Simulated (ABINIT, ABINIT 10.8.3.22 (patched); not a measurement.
# BAs (F-43m): one start, several treatments of the self-energy

How much does the gap of BAs (F-43m) depend on the approximation to the self-energy?

Method: LDA and many-body steps on it, plane waves, in ABINIT 10.8.3.22 (patched build).

**Experimental background.**

- Gap 1.82 eV: indirect optical gap from absorption edge; UV-visible absorption; 300 K; bulk crystal (single crystal grown by chemical vapor transport) (“Basic Physical Properties of Cubic Boron Arsenide”, 2019, arxiv:1911.11281).

- Gap 4.12 eV: direct gap from square of absorption coefficient, average of two samples; spectroscopic ellipsometry; 300 K; bulk crystal (CVT-grown opaque bulk crystals) (“Optical properties of cubic boron arsenide”, 2019, arxiv:1911.04914).

- Gap 2.02 eV: indirect gap from square root of absorption coefficient, average of three samples; transmission and reflection spectroscopy; 300 K; bulk crystal (CVT-grown platelets about 10 um thick) (“Optical properties of cubic boron arsenide”, 2019, arxiv:1911.04914).

## (1) The starting structure

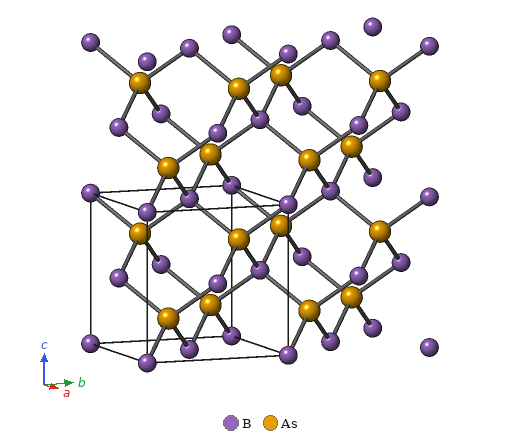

The starting structure, seen slightly off an axis (boron purple, arsenic orange). 1×2×2 cells are drawn. This picture shows the conventional cell, with its axes. Bonds to atoms that aren't drawn are left out. Some periodic images of atoms are drawn too.

The cell and positions come from the Crystallography Open Database and are kept as given unless a step says otherwise.

## (2) Empty states on the mesh, 4×4×4 mesh, 50 bands

This step: ABINIT 10.8.3.22 (patched build); DFT, LDA, plane waves, norm-conserving pseudopotentials.

The sums over transitions need many empty states on a uniform mesh; this step solves for them.

run.abi reads:

```
acell 3*1.0 Angstrom
rprim 
  -0.000000000000 2.388500000000 2.388500000000
  2.388500000000 -0.000000000000 2.388500000000
  2.388500000000 2.388500000000 -0.000000000000
ntypat 2
znucl 5 33
natom 2
typat 1 2
xred 
  0.000000000000 0.000000000000 0.000000000000
  0.250000000000 0.250000000000 0.250000000000
pp_dirpath "pseudos"
pseudos "B.upf, As.upf"
ecut 34
ngkpt 4 4 4
nshiftk 1
shiftk 0 0 0
kptopt 1
chksymbreak 0
iscf -2
irdden 1
istwfk *1
nband 50
nbdbuf 4
tolwfr 1e-09
nstep 60
prtvol 0
indata_prefix "in"
outdata_prefix "out"
tmpdata_prefix "tmp"
```

Started as:

```console
abinit run.abi > log
```

Numbers of over 12 decimals in the logs are rounded to 6 here.

The program printed:

```text
.Version 10.8.3.22 of ABINIT. v10.8.2 released Aug 2026.

 Symmetries : space group F-4 3 m (#216); Bravais cF (face-center cubic)
[... echo of the input left out ...]
== DATASET  1 ==================================================================
-   mpi_nproc: 1, omp_nthreads: -1 (-1 if OMP is not activated)

--- !DatasetInfo
iteration_state: {dtset: 1, }
dimensions: {natom: 2, nkpt: 8, mband: 50, nsppol: 1, nspinor: 1, nspden: 1, mpw: 1807, }
cutoff_energies: {ecut:  34.0, pawecutdg:  -1.0, }
[...]
2.05885    2.05885    2.05885    2.23558    2.23558    2.23558    2.30225    2.33779
   2.33779    2.36246    2.36246    2.36246    2.36406    2.36406    2.38986    2.38986
   2.38986    2.43158
 prteigrs : prtvol=0 or 1, do not print more k-points.

== END DATASET(S) ==============================================================
================================================================================

 -outvars: echo values of variables after computation  --------
            nband          50
             nkpt           8
          spgroup         216
 [... the other variables as echoed above ...]

 Calculation completed.
```

Wall time 12 s (1 MPI rank of Arm Neoverse V2, shared host); peak memory 0.07 GiB.

Numbers from this step:

```yaml
gap: 1.352 eV
k_of_the_valence_top: 0, 0, 0
k_of_the_conduction_bottom: 0.5, 0.5, 0
least_direct_gap: 3.265 eV
k_points_computed: 8
lowest_point_of_the_top_converged_band_above_the_valence_top: 56.5741 eV
```

On this mesh the gap is 1.352 eV.

The density comes from a self-consistent run that is not shown.

## (3) Screening, 4×4×4 mesh, 46 bands, screening to 152.4 eV

The RPA dielectric matrix is built and inverted for each q.

This step: RPA screening on LDA, plane waves, norm-conserving pseudopotentials.

Changes to run.abi since step 2:

```diff
@@ -20,10 +20,11 @@
 chksymbreak 0
-iscf -2
-irdden 1
 istwfk *1
-nband 50
-nbdbuf 4
-tolwfr 1e-09
-nstep 60
-prtvol 0
+occopt 1
+irdwfk 1
+optdriver 3
+nband 46
+ecuteps 5.6
+inclvkb 2
+awtr 1
+symchi 1
 indata_prefix "in"
```

Started as:

```console
abinit run.abi > log
```

The program printed:

```text
.Version 10.8.3.22 of ABINIT. v10.8.2 released Aug 2026.

 Symmetries : space group F-4 3 m (#216); Bravais cF (face-center cubic)
[... echo of the input left out ...]
== DATASET  1 ==================================================================
-   mpi_nproc: 1, omp_nthreads: -1 (-1 if OMP is not activated)

--- !DatasetInfo
iteration_state: {dtset: 1, }
dimensions: {natom: 2, nkpt: 8, mband: 46, nsppol: 1, nspinor: 1, nspden: 1, mpw: 1807, }
cutoff_energies: {ecut:  34.0, pawecutdg:  -1.0, }
electrons: {nelect:   1.80000000E+01, charge:   0.00000000E+00, occopt:   1.00000000E+00, tsmear:   1.00000000E-02, }

 SCREENING: Calculation of the susceptibility and dielectric matrices

 Based on a program developped by R.W. Godby, V. Olevano, G. Onida, and L. Reining.
 Incorporated in ABINIT by V. Olevano, G.-M. Rignanese, and M. Torrent.
.Using double precision arithmetic ; gwpc =  8

[... cell and pseudopotentials left out ...]
--------------------------------------------------------------------------------

 ==== K-mesh for the wavefunctions ====
 Number of points in the irreducible wedge :     8
[... list of points left out ...]
 Together with 24 symmetry operations and time-reversal symmetry
 yields    64 points in the full Brillouin Zone.

 ==== Q-mesh for the screening function ====
 Number of points in the irreducible wedge :     8
[... list of points left out ...]
 Together with 24 symmetry operations and time-reversal symmetry
 yields    64 points in the full Brillouin Zone.

 setmesh: FFT mesh size selected  =    24x   24x   24
          total number of points  =        13824

 vcoul_init : cutoff-mode = AUXILIARY_FUNCTION
 q-points for optical limit:   1
     1)      0.000010    0.000020    0.000030

- screening: taking advantage of time-reversal symmetry
- Maximum band index for partially occupied states nbvw = 9
- Remaining bands to be divided among processors   nbcw = 37
- Number of bands treated by each node ~37

 Number of electrons calculated from density =   18.0000; Expected =   18.0000
 average of density, n =  0.097875
 r_s =    1.3461
 omega_plasma =   30.1780 [eV]

 calculating chi0 at frequencies [eV] :
  1    0.000000E+00    0.000000E+00
  2    0.000000E+00    3.017802E+01

--------------------------------------------------------------------------------
  q-point number  1        q = ( 0.000000, 0.000000, 0.000000) [r.l.u.]
--------------------------------------------------------------------------------
[... chi0 elements left out ...]
 For q-point:  0.000010 0.000020 0.000030
  dielectric constant =  14.1085
  dielectric constant without local fields =  15.4676

  Average fulfillment of the sum rule on Im[epsilon] for q-point    1 :     47.20  [%]
[... wings left out ...]
  q-point number  2        q = ( 0.250000, 0.000000, 0.000000) [r.l.u.]
--------------------------------------------------------------------------------
[... chi0 elements left out ...]
  Average fulfillment of the sum rule on Im[epsilon] for q-point    2 :     60.28  [%]

 [... 6 further q-points ...]
```

Wall time 11 s (1 MPI rank); peak memory 0.15 GiB.

This step gave:

```yaml
eps_infinity_with_local_fields_on_this_mesh_along_the_program_s_q_direction: 14.11
the_same_without_local_fields: 15.47
plasma_frequency: 30.18 eV
plane_waves_in_the_screening_matrix: 113
```

Local fields lower ε∞ by 9 %. On a Γ-centred mesh this coarse the value itself is usually too large, while a short band sum pulls it down.

## (4) G0W0, Godby-Needs plasmon pole

The self-energy is evaluated for the states that the input lists, and the levels follow from it, in one-shot runs by the linearised quasiparticle equation.

This step: G0W0 on LDA, plane waves, norm-conserving pseudopotentials.

Changes to run.abi since step 3:

```diff
@@ -23,8 +23,17 @@
 irdwfk 1
-optdriver 3
+optdriver 4
 nband 46
+gwcalctyp 0
+ecutsigx 34
+symsigma 1
+nkptgw 2
+kptgw 
+  0.0000000000 0.0000000000 0.0000000000
+  0.5000000000 0.5000000000 0.0000000000
+bdgw 
+  7 12
+  8 11
 ecuteps 5.6
-inclvkb 2
-awtr 1
-symchi 1
+irdscr 1
+ppmodel 1
 indata_prefix "in"
```

Started as:

```console
abinit run.abi > log
```

The program printed:

```text
.Version 10.8.3.22 of ABINIT. v10.8.2 released Aug 2026.

 Symmetries : space group F-4 3 m (#216); Bravais cF (face-center cubic)
[... echo of the input left out ...]
== DATASET  1 ==================================================================
-   mpi_nproc: 1, omp_nthreads: -1 (-1 if OMP is not activated)

--- !DatasetInfo
iteration_state: {dtset: 1, }
dimensions: {natom: 2, nkpt: 8, mband: 46, nsppol: 1, nspinor: 1, nspden: 1, mpw: 1807, }
cutoff_energies: {ecut:  34.0, pawecutdg:  -1.0, }
electrons: {nelect:   1.80000000E+01, charge:   0.00000000E+00, occopt:   1.00000000E+00, tsmear:   1.00000000E-02, }

 SIGMA: Calculation of the GW corrections

 Based on a program developped by R.W. Godby, V. Olevano, G. Onida, and L. Reining.
 Incorporated in ABINIT by V. Olevano, G.-M. Rignanese, and M. Torrent.
.Using double precision arithmetic ; gwpc =  8

[... cell and pseudopotentials left out ...]
--------------------------------------------------------------------------------

 ==== K-mesh for the wavefunctions ====
 Number of points in the irreducible wedge :     8
[... list of points left out ...]
 Together with 24 symmetry operations and time-reversal symmetry
 yields    64 points in the full Brillouin Zone.

 ==== Q-mesh for screening function ====
 Number of points in the irreducible wedge :     8
[... list of points left out ...]
 Together with 24 symmetry operations and time-reversal symmetry
 yields    64 points in the full Brillouin Zone.

 vcoul_init : cutoff-mode = AUXILIARY_FUNCTION
 q-points for optical limit:   1
     1)      0.000010    0.000020    0.000030
 setmesh: FFT mesh size selected  =    36x   36x   36
          total number of points  =        46656

 Number of electrons calculated from density =   18.0000; Expected =   18.0000
 average of density, n =  0.097875
 r_s =    1.3461
 omega_plasma =   30.1780 [eV]

 === KS Band Gaps ===
  >>>> For spin  1
   Minimum direct gap =   3.2646 [eV], located at k-point      :   0.0000  0.0000  0.0000
   Fundamental gap    =   1.3515 [eV], Top of valence bands at :   0.0000  0.0000  0.0000
                                       Bottom of conduction at :   0.5000  0.5000  0.0000
 SIGMA fundamental parameters:
 PLASMON POLE MODEL  1
 number of plane-waves for SigmaX                 1807
 number of plane-waves for SigmaC and W            113
 number of plane-waves for wavefunctions          1807
 number of bands                                    46
 number of independent spin polarizations            1
 number of spinorial components                      1
 number of k-points in IBZ                           8
 number of q-points in IBZ                           8
 number of symmetry operations                      24
 number of k-points in BZ                           64
 number of q-points in BZ                           64
 number of frequencies for dSigma/dE                 9
 frequency step for dSigma/dE [eV]                0.25
 number of omega for Sigma on real axis              0
 max omega for Sigma on real axis  [eV]           0.00
 zcut for avoiding poles [eV]                     0.10

 EPSILON^-1 parameters (SCR file):
 dimension of the eps^-1 matrix on file            113
 dimension of the eps^-1 matrix used               113
 number of plane-waves for wavefunctions          1807
 number of bands                                    46
 number of q-points in IBZ                           8
 number of frequencies                               2
 number of real frequencies                          1
 number of imag frequencies                          1

 matrix elements of self-energy operator (all in [eV])

 Perturbative Calculation

--- !SelfEnergy_ee
iteration_state: {dtset: 1, }
kpoint     : [   0.000,    0.000,    0.000, ]
spin       : 1
KS_gap     :    3.265
QP_gap     :    4.106
Delta_QP_KS:    0.841
data: !SigmaeeData |
     Band     E0 <VxcDFT>   SigX SigC(E0)      Z dSigC/dE  Sig(E)    E-E0       E
        7   6.440 -13.886 -15.788   1.458   0.805  -0.241 -14.244  -0.358   6.082
        8   6.440 -13.886 -15.788   1.458   0.805  -0.241 -14.244  -0.358   6.082
        9   6.440 -13.886 -15.788   1.458   0.805  -0.241 -14.244  -0.358   6.082
       10   9.705 -12.825  -8.273  -3.955   0.809  -0.237 -12.342   0.483  10.188
       11   9.705 -12.825  -8.273  -3.955   0.809  -0.237 -12.342   0.483  10.188
       12   9.705 -12.825  -8.273  -3.955   0.809  -0.237 -12.342   0.483  10.188

--- !SelfEnergy_ee
iteration_state: {dtset: 1, }
kpoint     : [   0.500,    0.500,    0.000, ]
spin       : 1
KS_gap     :    5.421
QP_gap     :    6.647
Delta_QP_KS:    1.226
data: !SigmaeeData |
     Band     E0 <VxcDFT>   SigX SigC(E0)      Z dSigC/dE  Sig(E)    E-E0       E
        8   2.371 -12.908 -16.448   2.718   0.790  -0.266 -13.557  -0.649   1.722
        9   2.371 -12.908 -16.448   2.718   0.790  -0.266 -13.557  -0.649   1.722
       10   7.792 -11.361  -6.620  -4.037   0.819  -0.221 -10.784   0.577   8.369
       11   7.889 -11.104  -6.492  -4.011   0.816  -0.225 -10.614   0.490   8.380

== END DATASET(S) ==============================================================
================================================================================

 -outvars: echo values of variables after computation  --------
           etotal      0.0000000000E+00
            nband          46
             nkpt           8
          spgroup         216
 [... the other variables as echoed above ...]

 Calculation completed.
```

Wall time 4.5 s (1 MPI rank); peak memory 0.15 GiB.

Numbers from this step:

```yaml
g0w0_gap_on_the_points_computed: 2.287 eV
starting_gap_on_the_mesh: 1.352 eV
k_of_the_valence_top: 0, 0, 0
k_of_the_conduction_bottom: 0.5, 0.5, 0
z_at_the_valence_top: 0.805
z_at_the_conduction_bottom: 0.819
least_direct_g0w0_gap_on_the_computed_points: 4.106 eV
```

The gap on the mesh goes from 1.35 eV to 2.29 eV, a correction of +0.94 eV.

## (5) G0W0, Hybertsen-Louie plasmon pole

Changes to run.abi since step 4:

```diff
@@ -37,3 +37,3 @@
 irdscr 1
-ppmodel 1
+ppmodel 2
 indata_prefix "in"
```

Started as:

```console
abinit run.abi > log
```

The program printed:

```text
.Version 10.8.3.22 of ABINIT. v10.8.2 released Aug 2026.

 Symmetries : space group F-4 3 m (#216); Bravais cF (face-center cubic)
[... echo of the input left out ...]
== DATASET  1 ==================================================================
-   mpi_nproc: 1, omp_nthreads: -1 (-1 if OMP is not activated)

--- !DatasetInfo
iteration_state: {dtset: 1, }
dimensions: {natom: 2, nkpt: 8, mband: 46, nsppol: 1, nspinor: 1, nspden: 1, mpw: 1807, }
cutoff_energies: {ecut:  34.0, pawecutdg:  -1.0, }
electrons: {nelect:   1.80000000E+01, charge:   0.00000000E+00, occopt:   1.00000000E+00, tsmear:   1.00000000E-02, }

 SIGMA: Calculation of the GW corrections

 Based on a program developped by R.W. Godby, V. Olevano, G. Onida, and L. Reining.
 Incorporated in ABINIT by V. Olevano, G.-M. Rignanese, and M. Torrent.
.Using double precision arithmetic ; gwpc =  8

[... cell and pseudopotentials left out ...]
--------------------------------------------------------------------------------

 ==== K-mesh for the wavefunctions ====
 Number of points in the irreducible wedge :     8
[... list of points left out ...]
 Together with 24 symmetry operations and time-reversal symmetry
 yields    64 points in the full Brillouin Zone.

 ==== Q-mesh for screening function ====
 Number of points in the irreducible wedge :     8
[... list of points left out ...]
 Together with 24 symmetry operations and time-reversal symmetry
 yields    64 points in the full Brillouin Zone.

 vcoul_init : cutoff-mode = AUXILIARY_FUNCTION
 q-points for optical limit:   1
     1)      0.000010    0.000020    0.000030
 setmesh: FFT mesh size selected  =    36x   36x   36
          total number of points  =        46656

 Number of electrons calculated from density =   18.0000; Expected =   18.0000
[...]
number of omega for Sigma on real axis              0
 max omega for Sigma on real axis  [eV]           0.00
 zcut for avoiding poles [eV]                     0.10

 EPSILON^-1 parameters (SCR file):
 dimension of the eps^-1 matrix on file            113
 dimension of the eps^-1 matrix used               113
 number of plane-waves for wavefunctions          1807
 number of bands                                    46
 number of q-points in IBZ                           8
 number of frequencies                               2
 number of real frequencies                          1
 number of imag frequencies                          1

 matrix elements of self-energy operator (all in [eV])

 Perturbative Calculation

--- !SelfEnergy_ee
iteration_state: {dtset: 1, }
kpoint     : [   0.000,    0.000,    0.000, ]
spin       : 1
KS_gap     :    3.265
QP_gap     :    4.230
Delta_QP_KS:    0.966
data: !SigmaeeData |
     Band     E0 <VxcDFT>   SigX SigC(E0)      Z dSigC/dE  Sig(E)    E-E0       E
        7   6.440 -13.886 -15.788   1.135   0.855  -0.169 -14.542  -0.657   5.784
        8   6.440 -13.886 -15.788   1.135   0.855  -0.169 -14.542  -0.657   5.784
        9   6.440 -13.886 -15.788   1.135   0.855  -0.169 -14.542  -0.657   5.784
[...]
--- !SelfEnergy_ee
iteration_state: {dtset: 1, }
kpoint     : [   0.500,    0.500,    0.000, ]
spin       : 1
KS_gap     :    5.421
QP_gap     :    6.782
Delta_QP_KS:    1.361
data: !SigmaeeData |
     Band     E0 <VxcDFT>   SigX SigC(E0)      Z dSigC/dE  Sig(E)    E-E0       E
[...]
10   7.792 -11.361  -6.620  -4.388   0.861  -0.161 -11.056   0.304   8.096
       11   7.889 -11.104  -6.492  -4.314   0.860  -0.163 -10.848   0.256   8.145

== END DATASET(S) ==============================================================
================================================================================

 -outvars: echo values of variables after computation  --------
           etotal      0.0000000000E+00
            nband          46
             nkpt           8
          spgroup         216
 [... the other variables as echoed above ...]

 Calculation completed.
```

The job ended after 4.9 s (1 MPI rank; peak memory 0.15 GiB).

Numbers from this step:

```
G0W0 gap on the points computed              : 2.312 eV
starting gap on the mesh                     : 1.352 eV
k of the valence top                         : 0, 0, 0
k of the conduction bottom                   : 0.5, 0.5, 0
Z at the valence top                         : 0.855
Z at the conduction bottom                   : 0.861
least direct G0W0 gap on the computed points : 4.230 eV
```

Against G0W0 in ABINIT (4×4×4 mesh, 46 bands, screening to 152.4 eV, Godby-Needs plasmon pole), the gap moves by +0.025 eV.

## (6) G0W0, von der Linden-Horsch plasmon pole

Changes to run.abi since step 5:

```diff
@@ -37,3 +37,3 @@
 irdscr 1
-ppmodel 2
+ppmodel 3
 indata_prefix "in"
```

Started as:

```console
abinit run.abi > log
```

The program printed:

```text
.Version 10.8.3.22 of ABINIT. v10.8.2 released Aug 2026.

 Symmetries : space group F-4 3 m (#216); Bravais cF (face-center cubic)
[... echo of the input left out ...]
== DATASET  1 ==================================================================
-   mpi_nproc: 1, omp_nthreads: -1 (-1 if OMP is not activated)

--- !DatasetInfo
iteration_state: {dtset: 1, }
dimensions: {natom: 2, nkpt: 8, mband: 46, nsppol: 1, nspinor: 1, nspden: 1, mpw: 1807, }
cutoff_energies: {ecut:  34.0, pawecutdg:  -1.0, }
[...]
Band     E0 <VxcDFT>   SigX SigC(E0)      Z dSigC/dE  Sig(E)    E-E0       E
[...]
10   7.792 -11.361  -6.620  -4.463   0.866  -0.155 -11.120   0.241   8.033
       11   7.889 -11.104  -6.492  -4.421   0.864  -0.157 -10.939   0.165   8.054

== END DATASET(S) ==============================================================
================================================================================

 -outvars: echo values of variables after computation  --------
           etotal      0.0000000000E+00
            nband          46
             nkpt           8
          spgroup         216
 [... the other variables as echoed above ...]

 Calculation completed.
```

The job ended after 3 s (1 MPI rank; peak memory 0.15 GiB).

This step gave:

| Property | Result |
| --- | --- |
| G0W0 gap on the points computed | 2.290 eV |
| starting gap on the mesh | 1.352 eV |
| k of the valence top | 0, 0, 0 |
| k of the conduction bottom | 0.5, 0.5, 0 |
| least direct G0W0 gap on the computed points | 4.212 eV |

Against G0W0 in ABINIT (4×4×4 mesh, 46 bands, screening to 152.4 eV, Godby-Needs plasmon pole), the gap moves by +0.003 eV.

[end of part 1 of 3]

[Paths, hosts, dates, memory and timing lines, banners, echoed tables and standing remarks are left out of the program output.]

[Logs are printed without paths, hosts, clocks, repeated set-up lines and the standing remarks that a program may print on its own settings, such as how far it seeks lower states.]

[Runs of the session that timed out or met a known fault of the program may be left out.]

[Hosts, paths, dates, database ids (printed as entryN), source tags and the programs' standing remarks are cut or masked in the printed files.]

[G0W0 gaps are taken among the corrected bands and points alone; a level outside them can change the order at an edge.]

[Where the unnamed code stands beside ABINIT at settings called matched, ABINIT's density can come from a denser mesh and the files from another edition; pairs whose starting gaps differed by over 0.03 eV were left out, so agreement reads better than it is.]
